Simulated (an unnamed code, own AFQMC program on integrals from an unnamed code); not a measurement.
# ScF2 (doublet): AFQMC on the coupled-cluster ladder as a fragment species, def2-TZVP, part 2 of 2

unnamed code, Gaussian basis, and an in-house AFQMC program on its integrals; all values are calculated; def2-TZVP, frozen cores. The steps go on from the part before.

**10. B2PLYP (unrestricted)**

Contents of in.yaml:

```yaml
crystal:
  periodic: [false, false, false]
  atoms:
    - {symbol: Sc, position_ang: [-0.000171, -0.574775, -0.028489]}
    - {symbol: F, position_ang: [1.724829, -0.708751, 0.488578]}
    - {symbol: F, position_ang: [-0.791857, -2.063273, -0.675490]}
basis:
  gaussian: {orbitals: def2-TZVP}
magnetization: {spin_polarized: true, initial_magnetization: 1}
hamiltonian: {xc: {name: B2PLYP}}
correlation: {electrons: outside_noble_gas}
```

On the command line:

```
dft run in.yaml --threads 1 --pin off --events-out ev --progress --plain --max-ram 5632MiB --backend cpu
```

What it wrote:

```text
Functional definition: B2PLYP
  name "B2PLYP"
  cite "Grimme, J. Chem. Phys. 124, 034108 (2006) doi:10.1063/1.2148954"
  cite "Becke, Phys. Rev. A 38, 3098 (1988) doi:10.1103/PhysRevA.38.3098"
  cite "Lee, Yang & Parr, Phys. Rev. B 37, 785 (1988) doi:10.1103/PhysRevB.37.785"
  parameter a = 0.53
  parameter c = 0.27
  exchange = (1 - a)*b88_x + a*exact_x
  correlation = (1 - c)*lyp_c + c*(mp2_os + mp2_ss)
857 factors; integrals over basis functions are off by at most 6.1e-4 eV
mean field evaluation 1: about -26120.0491 eV, gradient 4.0e1 eV
mean field evaluation 2: about -26120.0687 eV, gradient 4.0e1 eV
mean field evaluation 4: about -26125.4650 eV, gradient 3.8e0 eV
mean field evaluation 8: about -26125.5617 eV, gradient 4.5e-1 eV
mean field evaluation 16: about -26125.5677 eV, gradient 2.2e-2 eV
mean field evaluation 32: about -26125.4499 eV, gradient 1.1e0 eV
mean field -26125.56777312 eV, -960.0969071162 hartree, gradient 6.2e-6 eV, S^2 0.750775; 4 other end points of the search recorded, 0 dependent functions left out
11 core orbitals not correlated: weight in the atoms' cores, before any rotation towards them, 0.869 or more for the frozen orbitals, at most 0.126 for the correlated occupied ones
reference -26125.56791893 eV, -960.0969124746 hartree; 9, 8 occupied and 87, 88 virtual orbitals, 857 factors
second order -18.79422405 eV of doubles, -0.00000000 eV of singles
Total energy: -26130.64235942 eV, -960.2833947232 hartree
```

Run time: 7.5 s. Hardware: 1 thread of AMD EPYC 7R13 (Zen 3), shared host; peak memory 3 GiB.

From the report: ⟨S²⟩ of the determinant 0.751 (pure doublet: 0.75).

**11. Phaseless AFQMC, CISD trial on UHF**

It reads the integrals that the CCSD(T) run on this determinant wrote.

On the command line:

```
afqmc ham --method phaseless --trial cisd --walkers 1800 --populations 20 --least-time 60 --time-step 0.005 --steps-per-block 50 --equilibration-blocks 40 --max-blocks 4000 --target-error 0.00024 --factor-cut 1e-05 --start spin_pure --seed 1684 --release-times 0.24,0.6,1.2,1.8,2.6 --release-step 0.04 --release-every 4 --taylor-order 6
```

What it wrote:

```text
orbitals 96  electrons 9 8  factors 749 of 857
reference energy -958.88111754 Eh
CCSD correlation -0.56086961 Eh in 15 cycles, weight of the determinant in the CISD state 0.8840
energy of the start -959.441971 Eh
 block  time / (1/Eh)  mean weight  energy / Eh
     1     0.250  0.9998  -959.439067
     2     0.500  1.0007  -959.449197
     3     0.750  1.0004  -959.453351
     4     1.000  1.0015  -959.454855
     5     1.250  1.0000  -959.456248
     6     1.500  0.9989  -959.460694
     7     1.750  0.9993  -959.460159
     8     2.000  1.0003  -959.458403
     9     2.250  1.0004  -959.459017
    10     2.500  1.0008  -959.457990
    11     2.750  0.9995  -959.460353
    13     3.250  0.9994  -959.461704
    15     3.750  0.9996  -959.462120
    17     4.250  1.0012  -959.457537
    19     4.750  0.9989  -959.459472
    21     5.250  1.0013  -959.458877
    23     5.750  0.9999  -959.461220
    25     6.250  0.9997  -959.461305
    27     6.750  1.0000  -959.458908
    29     7.250  1.0005  -959.459867
    31     7.750  0.9999  -959.460833
    33     8.250  1.0004  -959.467584
    35     8.750  1.0013  -959.467699
    37     9.250  1.0008  -959.462788
    39     9.750  0.9993  -959.461564
    41    10.250  1.0010  -959.461872
    43    10.750  1.0000  -959.461693
    45    11.250  0.9997  -959.462388
    47    11.750  1.0002  -959.459933
    49    12.250  1.0006  -959.463943
    51    12.750  1.0003  -959.462744
    53    13.250  0.9992  -959.460959
    55    13.750  1.0007  -959.465014
    57    14.250  0.9997  -959.461496
    59    14.750  1.0001  -959.459906
    61    15.250  0.9998  -959.465677
    63    15.750  1.0002  -959.458077
    65    16.250  0.9998  -959.460140
    67    16.750  0.9999  -959.465504
    69    17.250  0.9995  -959.464253
    71    17.750  0.9998  -959.460832
    73    18.250  0.9997  -959.458559
    75    18.750  0.9997  -959.460210
    77    19.250  0.9992  -959.462492
    79    19.750  0.9999  -959.459366
    81    20.250  0.9992  -959.459196
    83    20.750  0.9998  -959.461965
    85    21.250  1.0003  -959.459221
    87    21.750  1.0004  -959.463251
    89    22.250  1.0011  -959.463924
    91    22.750  1.0002  -959.460564
    93    23.250  1.0006  -959.460789
error from the spread of 20 populations
released: time / (1/Eh)  energy / Eh  error  mean overlap
  0.24  -959.461634  0.000452  0.9909
  0.60  -959.461286  0.000537  0.9817
  1.20  -959.460079  0.000883  0.9625
  1.80  -959.461465  0.001048  0.9652
  2.60  -959.465979  0.001449  0.8906
energy -959.461445 +/- 0.000395 Eh
```

Hardware: 1 × NVIDIA H100 80GB HBM3 with 2 threads of AMD EPYC 7R13 (Zen 3), shared host.

Energy -26108.2760 ± 0.0108 eV. Caveats: constraint bias not in the error; error above the target.

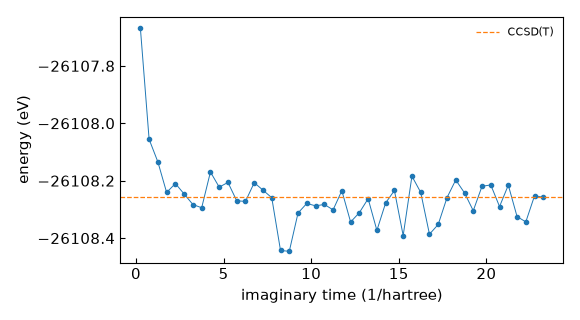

Block energies along the walk.

**12. Phaseless AFQMC, single-determinant trial on UHF**

It reads the integrals that the CCSD(T) run on this determinant wrote.

On the command line:

```
afqmc ham --method phaseless --trial hf --walkers 1800 --populations 20 --least-time 40 --time-step 0.005 --steps-per-block 20 --equilibration-blocks 160 --max-blocks 4000 --target-error 0.0012000000000000001 --factor-cut 1e-05 --start spin_pure --seed 2684 --taylor-order 6
```

What it wrote:

```text
orbitals 96  electrons 9 8  factors 749 of 857
reference energy -958.88111754 Eh
CCSD correlation -0.56086961 Eh in 15 cycles, weight of the determinant in the CISD state 0.8840
energy of the start -958.881127 Eh
 block  time / (1/Eh)  mean weight  energy / Eh
     1     0.100  1.0060  -959.147543
     2     0.200  1.0054  -959.269546
     3     0.300  1.0047  -959.333910
     4     0.400  1.0047  -959.365493
     5     0.500  1.0023  -959.395868
     6     0.600  1.0027  -959.421372
     7     0.700  1.0015  -959.439881
     8     0.800  1.0010  -959.442798
     9     0.900  1.0004  -959.433733
    10     1.000  1.0007  -959.439205
    13     1.300  0.9998  -959.461602
    19     1.900  1.0009  -959.465678
    25     2.500  1.0006  -959.475649
    31     3.100  1.0010  -959.443065
    37     3.700  1.0005  -959.474137
    43     4.300  0.9993  -959.460376
    49     4.900  1.0011  -959.459736
    55     5.500  1.0006  -959.465947
    61     6.100  1.0002  -959.465200
    67     6.700  0.9998  -959.474734
    73     7.300  0.9995  -959.467806
    79     7.900  0.9998  -959.454017
    85     8.500  1.0002  -959.474642
    91     9.100  0.9994  -959.466766
    97     9.700  0.9994  -959.485850
   103    10.300  1.0006  -959.498213
   109    10.900  1.0009  -959.480160
   115    11.500  0.9992  -959.442629
   121    12.100  0.9993  -959.480367
   127    12.700  1.0002  -959.469934
   133    13.300  1.0008  -959.461666
   139    13.900  1.0015  -959.486753
   145    14.500  0.9994  -959.475007
   151    15.100  0.9993  -959.470705
   157    15.700  0.9996  -959.472082
   163    16.300  0.9992  -959.480935
   169    16.900  0.9984  -959.457189
   175    17.500  0.9997  -959.448977
   181    18.100  0.9997  -959.456990
   187    18.700  0.9995  -959.457283
   193    19.300  0.9981  -959.463114
   199    19.900  1.0013  -959.493871
   205    20.500  0.9996  -959.469574
   211    21.100  1.0005  -959.478536
   217    21.700  0.9997  -959.468198
   223    22.300  0.9982  -959.471449
   229    22.900  1.0009  -959.472070
   235    23.500  0.9998  -959.486679
   241    24.100  0.9998  -959.453184
   247    24.700  1.0003  -959.448833
   253    25.300  0.9998  -959.474443
   259    25.900  0.9999  -959.463342
   265    26.500  1.0003  -959.471072
   271    27.100  0.9999  -959.470609
error from the spread of 20 populations
energy -959.468498 +/- 0.002447 Eh
```

Hardware: 1 × NVIDIA H100 80GB HBM3 with 2 threads of AMD EPYC 7R13 (Zen 3), shared host.

Energy -26108.4679 ± 0.0666 eV. Caveats: constraint bias not in the error; error above the target.

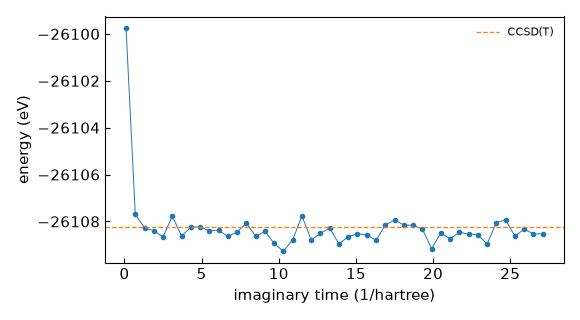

Block energies along the walk.

**13. All levels side by side**

On the UHF determinant, counted from CCSD(T) (a yardstick, not exact):

| level | energy (eV) | from CCSD(T) (meV) | statistical error (meV) |
| --- | --- | --- | --- |
| HF | -26092.4845 | +15771.1 |  |
| MP2 | -26107.9039 | +351.7 |  |
| CCSD | -26107.7465 | +509.1 |  |
| CCSD(T) | -26108.2556 | 0.0 |  |
| Phaseless AFQMC, CISD trial, step 0.005, 1800 walkers | -26108.2760 | -20.4 | 10.8 |
| Phaseless AFQMC, single-determinant trial, step 0.005, 1800 walkers | -26108.4679 | -212.3 | 66.6 |

The functionals' totals stand on their own zeros and serve differences with other points: PBE -26128.709 eV; r2SCAN -26136.641 eV; PBE0 -26129.285 eV; B3LYP -26140.221 eV; wB97M-V -26137.082 eV; B2PLYP -26130.642 eV.

**14. Results**

What follows sums up all 2 parts.

| quantity | value |
| --- | --- |
| Phaseless AFQMC, CISD trial on UHF from CCSD(T) | -20.4 ± 10.8 meV |
| Phaseless AFQMC, single-determinant trial on UHF from CCSD(T) | -212.3 ± 66.6 meV |

**Reading.** On UHF the phaseless walk with the CISD trial lies -20.4 meV from CCSD(T), within three error bars. Error bars are statistical and leave out the constraint, the time step and what remains of the start.
